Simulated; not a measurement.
# HfNCl: a trial structure relaxed, part 2 of 4

Aim: relax HfNCl from this start, YClO type (P4/nmm, No. 129), and see where it ends.

DFT PBE, scalar-relativistic, plane waves, PAW. The steps go on from the part before.

**3. Coarse relaxation (candidate A)**

input.yaml

```yaml
crystal:
  lattice:
    - [3.8943196123, 0.0, 0.0]
    - [0.0, 3.8943196123, 0.0]
    - [0.0, 0.0, 6.5823280764]
  atoms:
    - { symbol: Hf, position: [0.0, 0.5, 0.64] }
    - { symbol: Hf, position: [0.5, 0.0, 0.36] }
    - { symbol: "N", position: [0.0, 0.5, 0.18] }
    - { symbol: "N", position: [0.5, 0.0, 0.82] }
    - { symbol: Cl, position: [0.0, 0.0, 0.0] }
    - { symbol: Cl, position: [0.5, 0.5, 0.0] }
basis:
  ecutwfc: 420
kpoints:
  mp_grid: { grid: [4, 4, 4] }
hamiltonian:
  xc: pbe
scf:
  occupations: { method: gaussian, width: 0.1 }
  lower_state_search: "off"
output:
  forces: true
  stress: true
  eigenvalues: true
relax:
  adjacent_minimum: "off"
  f_tol: 0.04
  max_steps: 70
  cell: { stress_tol: 0.4 }
```

Command:

```console
dft run input.yaml --threads 1 --pin off --max-ram 2560MiB --backend cpu --events-out ev --progress --plain --runs-dir out
```

What it wrote:

```text
Warning: RAYON_NUM_THREADS=1 ignored (pool sized by the plan → 1); use --threads N
Engine: dft, aarch64-unknown-linux-gnu
Pseudopotentials: kind: paw
Pseudopotential: Hf, paw, valence charge 26, recommended cutoff 420 eV (normal), Hf.paw
Pseudopotential: N, paw, valence charge 5, recommended cutoff 420 eV (normal), N.paw
Pseudopotential: Cl, paw, valence charge 7, recommended cutoff 420 eV (normal), Cl.paw
Functional definition: PBE
  parameter kappa = 0.804
  parameter beta = 0.06672455060314922
  exchange = pbe_x(kappa = kappa, mu = beta*pi^2/3)
  correlation = pbe_c(beta = beta)
Crystal: 6 atoms, lattice volume = 99.826 Å³
Basis set: ecut = 420 eV, 1949 PW (Γ), exchange–correlation on 54×54×90 points (8 copies of the dense FFT grid, shifted against one another)
Bands: 46, of which v1, the nominal top of the filled ones, is band 38 counted from 1 (37 counted from 0)
Symmetry: 16 space group operations
Space group: P4/nmm (ITA 129), of the structure as read, at distance tolerance 4.6e-5 Å
k-points: 18 of 64
Non-local potential: Hf, projectors of the file, l = 0: 3, l = 1: 2, l = 2: 2, l = 3: 3
Non-local potential: N, projectors of the file, l = 0: 2, l = 1: 2, l = 2: 1
Non-local potential: Cl, projectors of the file, l = 0: 2, l = 1: 2, l = 2: 2
PAW form: soft (Blöchl's): semilocal exchange-correlation on the pseudo side does not see the compensation charge
PAW one-centre angular grid: Hf, 590 points (default); XC on 64 Gauss nodes
PAW one-centre angular grid: N, 110 points (default); XC on 64 Gauss nodes
PAW one-centre angular grid: Cl, 110 points (default); XC on 64 Gauss nodes
Initial density: superposition of atomic densities (neutral atoms: chi_scale 0, normalization atom), corrected by the library's trained network
Initial wavefunctions: pseudopotential atomic-orbital guess
Functional: x = pbe(κ = 0.804, μ = 0.2195149727645171), c = pbe(β = 0.06672455060314922)
SCF iter   1: F=—  HF=-34360.446247 eV  |F-HF|=—  |Δ(HF+E_count)|=         —  Δρ=6.66e-3  dr2=3.74e-2  ethr=1.77e-3  ⟨swp⟩=4.8  Hψ=2489  notcnv=0
preconditioner: auto → Kerker (q_TF=auto, 2.607 Å⁻¹)  [metal: Δε(μ)=0.066 eV  Ē_g=11.190 eV  σ=0.100 eV  W_gap=0.34  n_scr=36 (ndim 8)  ℏωp=28.8 eV  f_vac=0.000  D(μ)=2.48/eV (n_scr^D=16)]
SCF iter   2: F=—  HF=-34360.443112 eV  |F-HF|=—  |Δ(HF+E_count)|=   3.13e-3  Δρ=3.78e-3  dr2=1.59e-2  ethr=4.92e-5  ⟨swp⟩=1.3  Hψ=978  notcnv=0
SCF iter   3: F=—  HF=-34360.440483 eV  |F-HF|=—  |Δ(HF+E_count)|=   2.63e-3  Δρ=6.17e-4  dr2=5.31e-4  ethr=2.09e-5  ⟨swp⟩=2.2  Hψ=1024  notcnv=0
SCF iter   4: F=—  HF=-34360.440415 eV  |F-HF|=—  |Δ(HF+E_count)|=   6.76e-5  Δρ=1.10e-4  dr2=3.92e-5  ethr=6.98e-7  ⟨swp⟩=3.0  Hψ=1417  notcnv=0
SCF iter   5: F=—  HF=-34360.440402 eV  |F-HF|=—  |Δ(HF+E_count)|=   1.31e-5  Δρ=7.97e-5  dr2=7.79e-6  ethr=5.16e-8  ⟨swp⟩=2.0  Hψ=1450  notcnv=0
SCF iter   6: F=—  HF=-34360.440398 eV  |F-HF|=—  |Δ(HF+E_count)|=   4.66e-6  Δρ=3.50e-5  dr2=1.49e-6  ethr=1.03e-8  ⟨swp⟩=2.0  Hψ=1471  notcnv=0
SCF iter   7: F=—  HF=-34360.440397 eV  |F-HF|=—  |Δ(HF+E_count)|=   1.31e-7  Δρ=9.33e-6  dr2=1.82e-7  ethr=1.97e-9  ⟨swp⟩=2.0  Hψ=1262  notcnv=0
SCF iter   8: F=-34360.440397 eV  HF=-34360.440397 eV  |F-HF|=5.58e-9  |Δ(HF+E_count)|=   3.43e-8  Δρ=2.42e-6  dr2=1.22e-8  ethr=1.32e-10  ⟨swp⟩=7.9  Hψ=3295  notcnv=0
SCF 1 converged in 8 iterations: F = -34360.440397 eV  dr2 = 1.22e-8
relax step   1: F+E_penalty+E_count = -34360.44039735 eV  Δ(F+E_penalty+E_count) = +0.000e0 eV  max|allowed force component| = 4.659e0 eV/Å  Δτ_max = 0.0000 Å  P = -4.828 GPa  Ω = 99.826 Å³  (8 SCF iters, dr2 threshold 1.00e-7 eV, accepted)
Crystal: 6 atoms, lattice volume = 95.938 Å³
Basis set: ecut = 420 eV, 1877 PW (Γ), exchange–correlation on 54×54×90 points (8 copies of the dense FFT grid, shifted against one another)
Initial density: handed on by an earlier stage of this run
Initial wavefunctions: those handed on with the density
SCF iter   1: F=—  HF=-34363.418255 eV  |F-HF|=—  |Δ(HF+E_count)|=         —  Δρ=3.62e-2  dr2=3.20e0  ethr=3.10e-3  ⟨swp⟩=7.3  Hψ=2811  notcnv=0
preconditioner: auto → Resta (q_TF=auto, 2.624 Å⁻¹)  ε∞=5.5  [insulator: Δε(μ)=0.257 eV  Ē_g=15.148 eV  σ=0.100 eV  W_gap=0.53  n_scr=36 (ndim 8)  ℏωp=32.2 eV  f_vac=0.000  D(μ)=1.85/eV (n_scr^D=6)  ε∞_Penn≈5.5]
SCF iter   2: F=—  HF=-34363.101670 eV  |F-HF|=—  |Δ(HF+E_count)|=   3.17e-1  Δρ=1.28e-2  dr2=3.49e-1  ethr=3.10e-3  ⟨swp⟩=2.0  Hψ=1065  notcnv=0  defer=47
SCF iter   3: F=—  HF=-34363.062471 eV  |F-HF|=—  |Δ(HF+E_count)|=   3.92e-2  Δρ=2.64e-3  dr2=5.37e-3  ethr=4.60e-4  ⟨swp⟩=2.1  Hψ=983  notcnv=0  defer=47
SCF iter   4: F=—  HF=-34363.063399 eV  |F-HF|=—  |Δ(HF+E_count)|=   9.28e-4  Δρ=1.08e-3  dr2=1.18e-3  ethr=7.06e-6  ⟨swp⟩=2.1  Hψ=1505  notcnv=0  defer=47
SCF iter   5: F=—  HF=-34363.061634 eV  |F-HF|=—  |Δ(HF+E_count)|=   1.76e-3  Δρ=4.22e-4  dr2=1.44e-4  ethr=1.55e-6  ⟨swp⟩=2.0  Hψ=1466  notcnv=0  defer=47
SCF iter   6: F=—  HF=-34363.061597 eV  |F-HF|=—  |Δ(HF+E_count)|=   3.71e-5  Δρ=8.82e-5  dr2=7.06e-6  ethr=1.89e-7  ⟨swp⟩=2.0  Hψ=1493  notcnv=0  defer=47
SCF iter   7: F=—  HF=-34363.061594 eV  |F-HF|=—  |Δ(HF+E_count)|=   2.89e-6  Δρ=2.50e-5  dr2=5.38e-7  ethr=7.89e-10  ⟨swp⟩=11.2  Hψ=4492  notcnv=0
SCF iter   8: F=-34363.061594 eV  HF=-34363.061594 eV  |F-HF|=1.82e-7  |Δ(HF+E_count)|=   5.03e-7  Δρ=4.80e-6  dr2=2.15e-8  ethr=7.08e-10  ⟨swp⟩=4.5  Hψ=3063  notcnv=0
SCF 2 converged in 8 iterations: F = -34363.061594 eV  dr2 = 2.15e-8
relax step   2: F+E_penalty+E_count = -34363.06159366 eV  Δ(F+E_penalty+E_count) = -2.621e0 eV  max|allowed force component| = 5.944e0 eV/Å  Δτ_max = 0.1949 Å  P = -6.650 GPa  Ω = 95.938 Å³  energy of the carried Pulay correction = +4.533e-3 eV  (8 SCF iters, dr2 threshold 6.00e-7 eV, accepted)
Crystal: 6 atoms, lattice volume = 92.841 Å³
Basis set: ecut = 420 eV, 1837 PW (Γ), exchange–correlation on 54×54×90 points (8 copies of the dense FFT grid, shifted against one another)
SCF iter   1: F=—  HF=-34366.216642 eV  |F-HF|=—  |Δ(HF+E_count)|=         —  Δρ=3.95e-2  dr2=3.24e0  ethr=3.10e-3  ⟨swp⟩=8.1  Hψ=3279  notcnv=0
preconditioner: auto → Resta (q_TF=auto, 2.639 Å⁻¹)  ε∞=5.5  [insulator: Δε(μ)=0.163 eV  Ē_g=15.438 eV  σ=0.100 eV  W_gap=0.74  n_scr=36 (ndim 8)  ℏωp=32.7 eV  f_vac=0.000  D(μ)=1.81/eV (n_scr^D=6)  ε∞_Penn≈5.5]
SCF iter   2: F=—  HF=-34365.882145 eV  |F-HF|=—  |Δ(HF+E_count)|=   3.34e-1  Δρ=1.32e-2  dr2=2.76e-1  ethr=3.10e-3  ⟨swp⟩=2.4  Hψ=1081  notcnv=0  defer=43
preconditioner: auto → Kerker (q_TF=auto, 2.639 Å⁻¹)  [metal: Δε(μ)=0.020 eV  Ē_g=15.400 eV  σ=0.100 eV  W_gap=0.11  n_scr=36 (ndim 8)  ℏωp=32.7 eV  f_vac=0.000  D(μ)=4.43/eV (n_scr^D=36)]
SCF iter   3: F=—  HF=-34365.853268 eV  |F-HF|=—  |Δ(HF+E_count)|=   2.89e-2  Δρ=3.04e-3  dr2=5.54e-3  ethr=3.64e-4  ⟨swp⟩=2.5  Hψ=1023  notcnv=0  defer=43
SCF iter   4: F=—  HF=-34365.853775 eV  |F-HF|=—  |Δ(HF+E_count)|=   5.07e-4  Δρ=1.35e-3  dr2=1.91e-3  ethr=7.29e-6  ⟨swp⟩=2.6  Hψ=1662  notcnv=0  defer=43
SCF iter   5: F=—  HF=-34365.852341 eV  |F-HF|=—  |Δ(HF+E_count)|=   1.43e-3  Δρ=5.59e-4  dr2=2.85e-4  ethr=2.51e-6  ⟨swp⟩=2.0  Hψ=1456  notcnv=0  defer=43
SCF iter   6: F=—  HF=-34365.852260 eV  |F-HF|=—  |Δ(HF+E_count)|=   8.15e-5  Δρ=1.47e-4  dr2=1.89e-5  ethr=3.75e-7  ⟨swp⟩=2.0  Hψ=1506  notcnv=0  defer=43
SCF iter   7: F=—  HF=-34365.852256 eV  |F-HF|=—  |Δ(HF+E_count)|=   3.26e-6  Δρ=4.66e-5  dr2=2.19e-6  ethr=2.49e-8  ⟨swp⟩=2.4  Hψ=1456  notcnv=0  defer=43
SCF iter   8: F=—  HF=-34365.852256 eV  |F-HF|=—  |Δ(HF+E_count)|=   9.09e-7  Δρ=1.33e-5  dr2=1.90e-7  ethr=7.89e-10  ⟨swp⟩=11.5  Hψ=4583  notcnv=0
SCF iter   9: F=-34365.852255 eV  HF=-34365.852255 eV  |F-HF|=2.58e-9  |Δ(HF+E_count)|=   3.88e-7  Δρ=3.52e-6  dr2=1.25e-8  ethr=2.50e-10  ⟨swp⟩=4.8  Hψ=3127  notcnv=0
the search or the solves at the SCF's close seem to have found levels that the self-consistency loop had missed (the run counts 1). By its estimate they hold under 1e-12 electrons; where the run keeps them, the occupations were computed again with them
SCF 3 converged in 9 iterations: F = -34365.852255 eV  dr2 = 1.25e-8
relax step   3: F+E_penalty+E_count = -34365.85225513 eV  Δ(F+E_penalty+E_count) = -2.791e0 eV  max|allowed force component| = 6.345e0 eV/Å  Δτ_max = 0.1949 Å  P = -7.421 GPa  Ω = 92.841 Å³  energy of the carried Pulay correction = +8.273e-3 eV  (9 SCF iters, dr2 threshold 6.00e-7 eV, accepted)
[... from here on, the SCF cycles and remarks between the steps are left out ...]
relax step   4: F+E_penalty+E_count = -34368.61471034 eV  Δ(F+E_penalty+E_count) = -2.762e0 eV  max|allowed force component| = 6.348e0 eV/Å  Δτ_max = 0.1950 Å  P = -6.333 GPa  Ω = 90.249 Å³  energy of the carried Pulay correction = +1.150e-2 eV  (7 SCF iters, dr2 threshold 6.00e-7 eV, accepted)
relax step   5: F+E_penalty+E_count = -34370.94512947 eV  Δ(F+E_penalty+E_count) = -2.330e0 eV  max|allowed force component| = 5.266e0 eV/Å  Δτ_max = 0.1950 Å  P = -4.855 GPa  Ω = 88.665 Å³  energy of the carried Pulay correction = +1.351e-2 eV  (9 SCF iters, dr2 threshold 6.00e-7 eV, accepted)
relax step   6: F+E_penalty+E_count = -34372.57359932 eV  Δ(F+E_penalty+E_count) = -1.628e0 eV  max|allowed force component| = 3.301e0 eV/Å  Δτ_max = 0.1950 Å  P = +0.399 GPa  Ω = 87.130 Å³  energy of the carried Pulay correction = +1.550e-2 eV  (8 SCF iters, dr2 threshold 6.00e-7 eV, accepted)
relax step   7: F+E_penalty+E_count = -34373.52312662 eV  Δ(F+E_penalty+E_count) = -9.495e-1 eV  max|allowed force component| = 1.403e0 eV/Å  Δτ_max = 0.1985 Å  P = -1.303 GPa  Ω = 89.253 Å³  energy of the carried Pulay correction = +1.276e-2 eV  (8 SCF iters, dr2 threshold 6.00e-7 eV, accepted)
relax step   8: F+E_penalty+E_count = -34373.71849372 eV  Δ(F+E_penalty+E_count) = -1.954e-1 eV  max|allowed force component| = 3.056e-1 eV/Å  Δτ_max = 0.1239 Å  P = -1.073 GPa  Ω = 91.140 Å³  energy of the carried Pulay correction = +1.038e-2 eV  (7 SCF iters, dr2 threshold 6.00e-7 eV, accepted)
relax step   9: F+E_penalty+E_count = -34373.76924236 eV  Δ(F+E_penalty+E_count) = -5.075e-2 eV  max|allowed force component| = 2.255e-1 eV/Å  Δτ_max = 0.0130 Å  P = +1.151 GPa  Ω = 88.291 Å³  energy of the carried Pulay correction = +1.399e-2 eV  (7 SCF iters, dr2 threshold 6.00e-7 eV, accepted)
relax step  10: F+E_penalty+E_count = -34373.79821272 eV  Δ(F+E_penalty+E_count) = -2.897e-2 eV  max|allowed force component| = 1.666e-1 eV/Å  Δτ_max = 0.0216 Å  P = +0.413 GPa  Ω = 87.704 Å³  energy of the carried Pulay correction = +1.475e-2 eV  (7 SCF iters, dr2 threshold 6.00e-7 eV, accepted)
relax step  11: F+E_penalty+E_count = -34373.79985106 eV  Δ(F+E_penalty+E_count) = -1.638e-3 eV  max|allowed force component| = 1.258e-2 eV/Å  Δτ_max = 0.0052 Å  P = +0.061 GPa  Ω = 88.257 Å³  energy of the carried Pulay correction = +1.404e-2 eV  (6 SCF iters, dr2 threshold 6.00e-7 eV, accepted)
Basis set: ecut = 420 eV, 1733 PW (Γ), exchange–correlation on 50×50×90 points (8 copies of the dense FFT grid, shifted against one another)
Initial wavefunctions: pseudopotential atomic-orbital guess (no wavefunctions were taken with the density)
iter 1 solved again at ethr=7.75e-8 eV; its pass at ethr=3.10e-3 eV (dr2=5.89e-5 eV) is discarded
SCF iter   1: F=—  HF=-34373.790108 eV  |F-HF|=—  |Δ(HF+E_count)|=         —  Δρ=3.39e-4  dr2=1.50e-5  ethr=7.75e-8  ⟨swp⟩=3.1  Hψ=4941  notcnv=0
preconditioner: auto → Resta (q_TF=auto, 2.661 Å⁻¹)  ε∞=5.2  [insulator: Δε(μ)=0.522 eV  Ē_g=16.322 eV  σ=0.100 eV  W_gap=0.62  n_scr=36 (ndim 8)  ℏωp=33.5 eV  f_vac=0.000  D(μ)=1.34/eV (n_scr^D=2)  ε∞_Penn≈5.2]
SCF iter   2: F=—  HF=-34373.790164 eV  |F-HF|=—  |Δ(HF+E_count)|=   5.56e-5  Δρ=1.88e-4  dr2=9.68e-6  ethr=1.97e-8  ⟨swp⟩=2.0  Hψ=1506  notcnv=0
SCF iter   3: F=—  HF=-34373.790172 eV  |F-HF|=—  |Δ(HF+E_count)|=   8.29e-6  Δρ=9.88e-5  dr2=1.17e-6  ethr=1.27e-8  ⟨swp⟩=2.0  Hψ=1305  notcnv=0
SCF iter   4: F=—  HF=-34373.790176 eV  |F-HF|=—  |Δ(HF+E_count)|=   4.32e-6  Δρ=2.64e-5  dr2=8.79e-8  ethr=1.54e-9  ⟨swp⟩=2.0  Hψ=1324  notcnv=0
SCF iter   5: F=—  HF=-34373.790176 eV  |F-HF|=—  |Δ(HF+E_count)|=   3.11e-7  Δρ=5.08e-6  dr2=5.45e-9  ethr=1.16e-10  ⟨swp⟩=2.0  Hψ=1324  notcnv=0
SCF iter   6: F=-34373.790177 eV  HF=-34373.790177 eV  |F-HF|=4.44e-10  |Δ(HF+E_count)|=   9.66e-9  Δρ=1.44e-6  dr2=5.82e-10  ethr=5.05e-12  ⟨swp⟩=4.1  Hψ=2898  notcnv=0
SCF 12 converged in 6 iterations: F = -34373.790177 eV  dr2 = 5.82e-10
relax step  12: F+E_penalty+E_count = -34373.79017651 eV  Δ(F+E_penalty+E_count) = +9.675e-3 eV  max|allowed force component| = 1.398e-2 eV/Å  Δτ_max = 0.0000 Å  P = -0.079 GPa  Ω = 88.257 Å³  stress off target by 1.77e-1 GPa  SCF on the basis re-selected at this cell (its energy is not comparable with the rows above)  (6 SCF iters)
basis re-selected at this cell: Δ(F+E_penalty+E_count) = +9.675e-3 eV, ΔP = -0.139 GPa vs the last step (what re-selecting the basis moved, of the pressure what is left beyond the Pulay correction that the steps carried, after the strain that the cell walked since its last selection, with what the two solves' SCF thresholds leave and, on support functions, any second-order correction that the steps lacked; it is no measure of the basis error at this ecutwfc). The dense FFT grid was sized anew with the basis: this SCF ran on 25×25×45 points, the steps before it on 27×27×45, so part of this shift can come from that change (see relax.cell in the input reference). This SCF's stress stands 1.77e-1 GPa from its target on what of the cell is left free (relax.cell.stress_tol is 4.00e-1 GPa) and its largest allowed force component is 1.40e-2 eV/Å (relax.f_tol is 4.00e-2 eV/Å): within both
SCF converged after 6 iterations
Free energy (F): -34373.790177 eV
Harris-Foulkes:  -34373.790177 eV  (|F-HF|=4.44e-10)
Internal energy: -34373.783474 eV  (E = F + TS)
E sigma→0 (E₀):  -34373.786825 eV
Entropy (-TS):   -0.006702 eV (-1.117 meV/atom)
Fermi energy:    15.001704 eV
--- Per-component energies (eV) ---
  E_band       = -64.069924
  E_kinetic    = 1420.244482
  E_local      = -12501.110311  (includes V_loc(G=0)·N_el)
  E_nonlocal   = -2340.127635
  E_hartree    = 5728.500710
  E_xc         = -932.860962
  E_vxc        = -927.433088  (∫ρ·V_xc dr)
  E_paw        = -15422.049083  (= ΣΔE_a)
  E_vpaw       = 2827.356318  (= ΣTr[D̂ρ^β])
  E_aug_tail   = 0.000362  (compensation charges beyond the density's cutoff)
  E_ewald      = -10326.381037
  E_smearing   = -0.006702  (= −TS)
  E_closure    = -0.000000  (closes the sum)
  Σ components = -34373.790177   (vs F -34373.790177, Δ=0.00e0)
--- Forces (eV/Å), atoms counted from 1 ---
  atom   1  Hf    -0.00000000     0.00000000    -0.00068207
  atom   2  Hf     0.00000000     0.00000000     0.00068207
  atom   3  N     -0.00000000     0.00000000     0.01398413
  atom   4  N      0.00000000     0.00000000    -0.01398413
  atom   5  Cl     0.00000000     0.00000000     0.00000000
  atom   6  Cl    -0.00000000     0.00000000     0.00000000
  max |Σ_I F_I| component: 1.56e-17 eV/Å
--- Stress (GPa, compression-positive) ---
       -0.177261       0.000000      -0.000000
        0.000000      -0.177261      -0.000000
       -0.000000      -0.000000       0.118331
  P = ⅓ Tr σ = -0.0787 GPa (-0.787 kbar)
--- Band table (eV; the first three rows and the last of 18) ---
  k-point 0: bands = ["-48.0169", "-48.0076", "-16.6817", "-16.6817", "-16.6550", "-16.6192", "-16.6192", "-16.5044", "-3.3028", "0.4725", "1.3424", "1.6413", "1.9704", "1.9704", "1.9705", "1.9705", "2.0239", "2.0344", "2.0505", "2.0600", "2.0881", "2.0881", "2.0884", "2.0884", "2.2018", "2.4476", "7.7586", "8.3839", "8.3839", "10.5611", "11.8644", "12.0028", "12.0028", "13.5959", "13.5959", "13.8734", "13.8734", "14.0525", "14.3378", "15.8015", "16.7413", "17.3730", "17.5325", "17.8688", "18.3620", "18.3620"]
  k-point 1: bands = ["-48.0169", "-48.0076", "-16.6809", "-16.6809", "-16.6470", "-16.6199", "-16.6199", "-16.5131", "-3.2581", "0.4728", "1.1410", "1.6647", "1.9704", "1.9704", "1.9705", "1.9705", "2.0172", "2.0346", "2.0502", "2.0680", "2.0857", "2.0857", "2.0908", "2.0908", "2.1837", "2.5014", "8.1018", "8.3705", "8.3705", "10.4599", "11.8658", "11.9277", "11.9277", "13.7116", "13.7913", "13.7913", "13.9987", "13.9987", "14.5409", "16.0144", "16.8105", "16.9486", "17.4350", "17.6865", "17.6865", "17.7577"]
  k-point 2: bands = ["-48.0168", "-48.0077", "-16.6802", "-16.6802", "-16.6378", "-16.6206", "-16.6206", "-16.5230", "-3.2115", "0.4730", "0.9639", "1.6750", "1.9705", "1.9705", "1.9706", "1.9706", "2.0122", "2.0349", "2.0499", "2.0744", "2.0846", "2.0846", "2.0918", "2.0918", "2.1738", "2.5403", "8.3574", "8.3574", "8.4658", "10.3691", "11.8612", "11.8612", "12.0692", "12.8951", "14.0285", "14.0285", "14.1087", "14.1087", "15.6067", "15.7933", "16.3035", "16.8980", "17.1696", "17.1696", "17.1904", "17.6294"]
  k-point 17: bands = ["-48.0082", "-48.0082", "-16.7673", "-16.7673", "-16.6855", "-16.6855", "-16.5562", "-16.5562", "-1.3292", "-1.3292", "1.6196", "1.6196", "1.9704", "1.9704", "1.9758", "1.9758", "2.0317", "2.0317", "2.0391", "2.0391", "2.0885", "2.0885", "2.0929", "2.0929", "2.4091", "2.4091", "6.6380", "6.6380", "9.3834", "9.3834", "10.4894", "10.4894", "13.1207", "13.1207", "13.3882", "13.3882", "14.9809", "14.9809", "17.6543", "17.6543", "18.6796", "18.6796", "18.7264", "18.7264", "19.0471", "19.0471"]
--- Relaxed structure (11 steps of the walk, 11 accepted, 1 SCFs on fresh bases) ---
  F+E_penalty+E_count = -34373.79017651 eV   max|allowed force component| = 1.398e-2 eV/Å   (the final SCF, on the basis selected at the relaxed cell)
  cell:  # Å, volume = 88.2568 Å³
    - [3.7173379215824873, -2.101847457266547e-33, 0.0]
    - [-1.9401668836306586e-33, 3.7173379215824873, 0.0]
    - [0.0, 0.0, 6.38681283558963]
  atoms:
    - { symbol: Hf, position: [-2.9041845833582895e-35, 0.49999999999999994, 0.6848337412289761] }
    - { symbol: Hf, position: [0.49999999999999994, 8.290770844953044e-36, 0.31516625877102417] }
    - { symbol: N, position: [-3.512711064793672e-35, 0.49999999999999994, 0.3739730482737776] }
    - { symbol: N, position: [0.49999999999999994, 9.546460409819737e-36, 0.6260269517262226] }
    - { symbol: Cl, position: [6.851557420605816e-35, 7.32485579505556e-36, 1.361636468918668e-18] }
    - { symbol: Cl, position: [0.49999999999999994, 0.49999999999999994, 1.361636468918668e-18] }
```

Wall time 72 s (1 thread of Arm Neoverse V2, shared host); peak memory 0.4 GiB.

Step by step:

```
step  E - E(step 1) (eV/cell)  largest force component (eV/Å)  pressure (GPa)  volume (Å³)
   1                   0.0000                          4.6587           -4.83        99.83
   2                  -2.6212                          5.9439           -6.65        95.94
   3                  -5.4119                          6.3448           -7.42        92.84
   4                  -8.1743                          6.3483           -6.33        90.25
   5                 -10.5047                          5.2659           -4.85        88.66
   6                 -12.1332                          3.3011            0.40        87.13
   7                 -13.0827                          1.4028           -1.30        89.25
   8                 -13.2781                          0.3055           -1.07        91.14
   9                 -13.3288                          0.2255            1.15        88.29
  10                 -13.3578                          0.1666            0.41        87.70
  11                 -13.3595                          0.0126            0.06        88.26
  12                 -13.3498                          0.0140           -0.08        88.26
```

Step 1 is the start. Step 12 repeats the geometry before it on a plane-wave basis chosen anew for that cell, so its energy need not be comparable with the rows above.

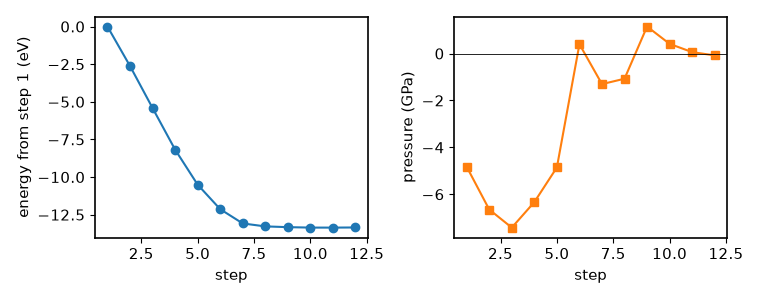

Energy and pressure along the relaxation.

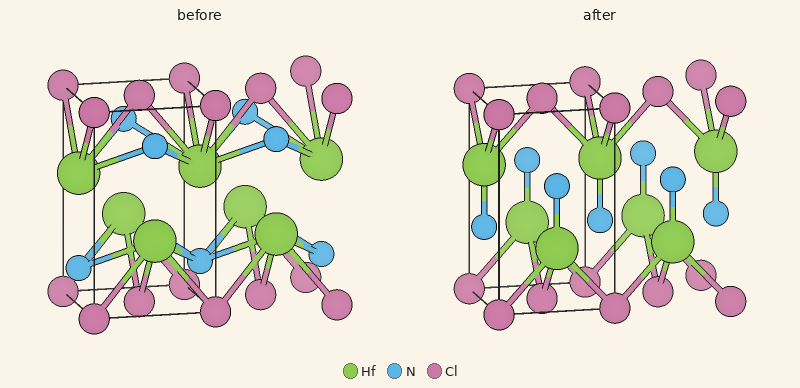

Before and after, at one scale.

|  | before | after | change |
| --- | --- | --- | --- |
| a (Å) | 3.894 | 3.717 | -4.5 % |
| b (Å) | 3.894 | 3.717 | -4.5 % |
| c (Å) | 6.582 | 6.387 | -3.0 % |
| volume (Å³/atom) | 16.64 | 14.71 | -11.6 % |
| shortest distance (Å) | 2.279 | 1.985 | -12.9 % |
| space group (0.01 Å) | P4/nmm | P4/nmm | same |

Forces and stress were held to the start's 16 operations: a distortion of lower symmetry was not tested.

(Continued in part 3 of 4.)
